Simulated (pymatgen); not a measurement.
# X-ray and neutron powder patterns of Fe₂PbAs₂H₂O₁₀

Fe₂PbAs₂H₂O₁₀, monoclinic, space group C2/m (No. 12), a = 9.066 Å, b = 6.286 Å, c = 7.564 Å and β = 114.9°. Both patterns were computed from this one structure by kinematic theory, for X-rays of 0.3542 Å and neutrons of 2.41 Å (nuclear scattering alone). The axis Q = 4π sin θ/λ doesn’t depend on the wavelength, so lines of the same planes stand at the same place.

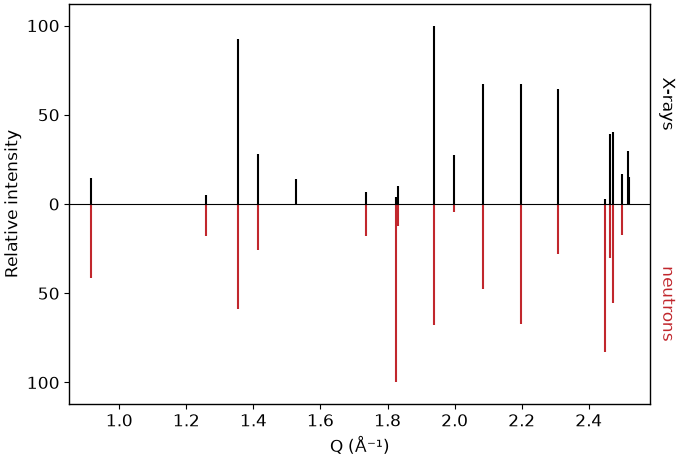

In the range that both cover, (112̄) (d = 3.241 Å) is the strongest line with X-rays and (202̄) (d = 3.441 Å) with neutrons. (202̄) goes from 4 % with X-rays to 100 % with neutrons. (311̄) goes from 64 % with X-rays to 28 % with neutrons. X-rays scatter from electrons, so Pb with 82 of them outweighs H with 1, and the atoms' scattering falls off towards high Q. Neutrons scatter from nuclei, without such a fall-off, and with scattering lengths that have nothing to do with the number of electrons: 9.4 fm for Pb, 6.6 fm for As, 9.4 fm for Fe, 5.8 fm for O and −3.7 fm for H. The negative sign of H means a phase opposite to that of the other nuclei. Both patterns are scaled to their strongest line in the range shown; lines under about 0.5 % are missing.

Wall times of the underlying runs (pymatgen, Fe2As2H2PbO10), all on 1 thread of Arm Neoverse V1, shared host:

| run | wall time |
| --- | --- |
| X-ray powder pattern | 1.7 s |
| neutron powder pattern | 1.6 s |
